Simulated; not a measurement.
# Ti3Se: one candidate structure

Where does Ti3Se go from the start given, structure listed in a database for this formula (P-6m2, No. 187)?

Method: DFT PBE, scalar-relativistic, plane waves, PAW.

1 further run of the same task is left out (it didn't finish).

## 1. The starting structure

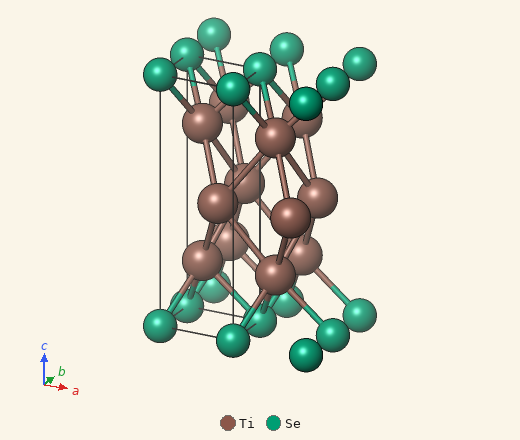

Start, viewed slightly off an axis; titanium brown, selenium teal. 2×2×1 cells are drawn. Atoms on the faces are drawn again on the opposite ones.

Coordinates:

```cif
data_structure
_symmetry_space_group_name_H-M 'P-6m2'
_symmetry_Int_Tables_number 187
_cell_length_a 3.1974
_cell_length_b 3.1974
_cell_length_c 7.9427
_cell_angle_alpha 90.000
_cell_angle_beta 90.000
_cell_angle_gamma 120.000
_cell_volume 70.32
loop_
_atom_site_label
_atom_site_type_symbol
_atom_site_symmetry_multiplicity
_atom_site_Wyckoff_symbol
_atom_site_fract_x
_atom_site_fract_y
_atom_site_fract_z
_atom_site_occupancy
Ti1 Ti 2 h 0.33333 0.66667 0.22710 1
Ti2 Ti 1 f 0.66667 0.33333 0.50000 1
Se1 Se 1 a 0.00000 0.00000 0.00000 1
```

## 2. Probe: one point at the start

File input.yaml:

```yaml
crystal:
  lattice:
    - [3.1974455988, 0.0, 0.0]
    - [-1.5987227994, 2.7690691158, 0.0]
    - [0.0, 0.0, 7.942745]
  atoms:
    - { symbol: Ti, position: [0.33333333, 0.66666667, 0.227098], spin: 1.0 }
    - { symbol: Ti, position: [0.33333333, 0.66666667, 0.772902], spin: 1.0 }
    - { symbol: Ti, position: [0.66666667, 0.33333333, 0.5], spin: 1.0 }
    - { symbol: Se, position: [0.0, 0.0, 0.0] }
basis:
  ecutwfc: 420
kpoints:
  mp_grid: { grid: [6, 6, 2] }
hamiltonian:
  xc: pbe
scf:
  occupations: { method: gaussian, width: 0.1 }
  lower_state_search: "off"
output:
  forces: true
  stress: true
  eigenvalues: true
  populations: true
magnetization:
  spin_polarized: true
```

On the command line:

```sh
> dft run input.yaml --threads 1 --pin off --max-ram 2560MiB --backend cpu --events-out ev --progress --plain --runs-dir out
```

The log of the run, shortened:

```text
[...]
SCF converged after 20 iterations
Magnetization: -0.0000 μB (26.0000 up, 26.0000 down)
Absolute magnetization: 0.0000 μB (∫|ρ↑−ρ↓|, with the PAW one-centre terms)
Spin contamination: 0.0000 ħ² per cell (⟨S²⟩ above its minimum at these occupations)
Per-site moments (μB) at R_I (Å): [(-8.168437190242094e-7, 1.0646587308627928), (-8.16843719405251e-7, 1.0646587308627928), (-5.613180803330045e-6, 1.17445471551055), (1.92121353712674e-7, 1.0646587308627928)]
Free energy (F): -12969.953952 eV
[...]
E sigma→0 (E₀):  -12969.944529 eV
Entropy (-TS):   -0.018846 eV (-4.712 meV/atom)
Fermi energy:    13.379924 eV
[...]
--- Forces (eV/Å), atoms counted from 1 ---
  atom   1  Ti    -0.00000000     0.00000000    -0.00959671
  atom   2  Ti    -0.00000000     0.00000000     0.00959671
  atom   3  Ti     0.00000000     0.00000000     0.00000000
  atom   4  Se     0.00000000     0.00000000     0.00000000
[...]
--- Stress (GPa, compression-positive) ---
        0.199351       0.000000       0.000000
        0.000000       0.199351       0.000000
        0.000000       0.000000       0.043211
  P = ⅓ Tr σ = 0.1473 GPa (1.473 kbar)
--- Band table (eV; the first three rows and the last of 28) ---
[...]
--- Löwdin populations: 4 sites ---
  site symbol       q [e]    m [muB]
     0     Ti     11.7314    -0.0000
     1     Ti     11.7314    -0.0000
     2     Ti     11.7820    -0.0000
     3     Se     16.2617     0.0000
  spilling = 0.009490 (of n_electrons = 52.000000)
```

It took 11 s on 1 thread of Arm Neoverse V2, shared host; peak memory 0.34 GiB.

By site:

```
atom  Löwdin electrons
 Ti1             11.73
 Ti2             11.73
 Ti3             11.78
 Se4             16.26
```

The Löwdin counts miss 0.49 of the 52 electrons, which the atomic orbitals do not span, so they are no charges.

Read-out: pressure 0.1 GPa, largest force 0.01 eV/Å, gap on this mesh none (metal). By this gap the next run takes a mesh of 18×18×6.

## 3. The relaxation

File input.yaml:

```yaml
crystal:
  lattice:
    - [3.1974455988, 0.0, 0.0]
    - [-1.5987227994, 2.7690691158, 0.0]
    - [0.0, 0.0, 7.942745]
  atoms:
    - { symbol: Ti, position: [0.33333333, 0.66666667, 0.227098] }
    - { symbol: Ti, position: [0.33333333, 0.66666667, 0.772902] }
    - { symbol: Ti, position: [0.66666667, 0.33333333, 0.5] }
    - { symbol: Se, position: [0.0, 0.0, 0.0] }
basis:
  ecutwfc: 420
kpoints:
  mp_grid: { grid: [18, 18, 6] }
hamiltonian:
  xc: pbe
scf:
  occupations: { method: gaussian, width: 0.1 }
output:
  forces: true
  stress: true
  eigenvalues: true
relax:
  adjacent_minimum: "off"
  f_tol: 0.01
  max_steps: 80
  cell: { stress_tol: 0.05 }
```

On the command line:

```sh
> dft run input.yaml --threads 1 --pin off --max-ram 2560MiB --backend cpu --events-out ev --progress --plain --runs-dir out
```

The log of the run, shortened:

```text
Warning: RAYON_NUM_THREADS=1 ignored (pool sized by the plan → 1); use --threads N
[...]
Pseudopotentials: kind: paw
Pseudopotential: Ti, paw, valence charge 12, recommended cutoff 420 eV (normal), Ti.paw
Pseudopotential: Se, paw, valence charge 16, recommended cutoff 420 eV (normal), Se.paw
Functional definition: PBE
[...]
Crystal: 4 atoms, lattice volume = 70.325 Å³
Basis set: ecut = 420 eV, 1371 PW (Γ), exchange–correlation on 48×48×108 points (8 copies of the dense FFT grid, shifted against one another)
Bands: 32, of which v1, the nominal top of the filled ones, is band 26 counted from 1 (25 counted from 0)
Symmetry: 12 space group operations
Space group: P-6m2 (ITA 187), of the structure as read, at distance tolerance 4.1e-5 Å
k-points: 148 of 1944 (time reversal used)
[...]
--- Stress (GPa, compression-positive) ---
       -0.009081       0.000000       0.000000
        0.000000      -0.009081       0.000000
        0.000000       0.000000      -0.002217
  P = ⅓ Tr σ = -0.0068 GPa (-0.068 kbar)
--- Band table (eV; the first three rows and the last of 148) ---
[...]
--- Relaxed structure (3 steps of the walk, 3 accepted, 1 SCFs on fresh bases) ---
  F+E_penalty+E_count = -12969.96369750 eV   max|allowed force component| = 4.748e-4 eV/Å   (the final SCF, on the basis selected at the relaxed cell)
  cell:  # Å, volume = 70.3961 Å³
    - [3.196951096678061, 0.0, 0.0]
    - [-1.5984755483390305, 2.768640864379722, 0.0]
    - [0.0, 0.0, 7.953277843640359]
  atoms:
    - { symbol: Ti, position: [0.33333333333333315, 0.6666666666666667, 0.22719033977549552] }
    - { symbol: Ti, position: [0.33333333333333315, 0.6666666666666667, 0.7728096602245043] }
    - { symbol: Ti, position: [0.6666666666666666, 0.33333333333333337, 0.49999999999999994] }
    - { symbol: Se, position: [-8.326672674348918e-17, 5.319818652769036e-17, -8.531387546791949e-22] }
```

It took 1.7 min on 1 thread of Arm Neoverse V2, shared host; peak memory 0.53 GiB.

Relaxation path:

```csv
step,energy from step 1 (eV/cell),largest force component (eV/Å),pressure (GPa),volume (Å³)
1,0.0000,0.0124,0.14,70.32
2,-0.0001,0.0046,-0.02,70.40
3,-0.0001,0.0005,-0.01,70.40
4,-0.0001,0.0005,-0.01,70.40
```

Step 1 is the start. Step 4 repeats the geometry before it on a plane-wave basis chosen anew for that cell, so its energy need not be comparable with the rows above.

|  | before | after | change |
| --- | --- | --- | --- |
| a (Å) | 3.197 | 3.197 | 0.0 % |
| b (Å) | 3.197 | 3.197 | 0.0 % |
| c (Å) | 7.943 | 7.953 | +0.1 % |
| volume (Å³/atom) | 17.58 | 17.60 | +0.1 % |
| shortest distance (Å) | 2.581 | 2.583 | +0.1 % |
| space group (0.01 Å) | P-6m2 | P-6m2 | same |

Forces and stress were held to the start's 12 operations: a distortion of lower symmetry was not tested.

## 4. Results

Formation energies count from the elements, computed with the same settings in runs not shown here.

| quantity | value |
| --- | --- |
| cell | a = 3.197 Å, b = 3.197 Å, c = 7.953 Å, α = 90.00°, β = 90.00°, γ = 120.00° |
| space group | P-6m2 (No. 187) |
| volume | 17.60 Å³/atom |
| gap on the mesh | none (metal) |
| formation energy from the elements | -0.469 eV/atom |

In words: The space group stayed P-6m2, and from the first guess the volume went from 17.58 to 17.60 Å³/atom. With -0.47 eV/atom it lies under the elements, which doesn't yet make it stable against other compounds of them.
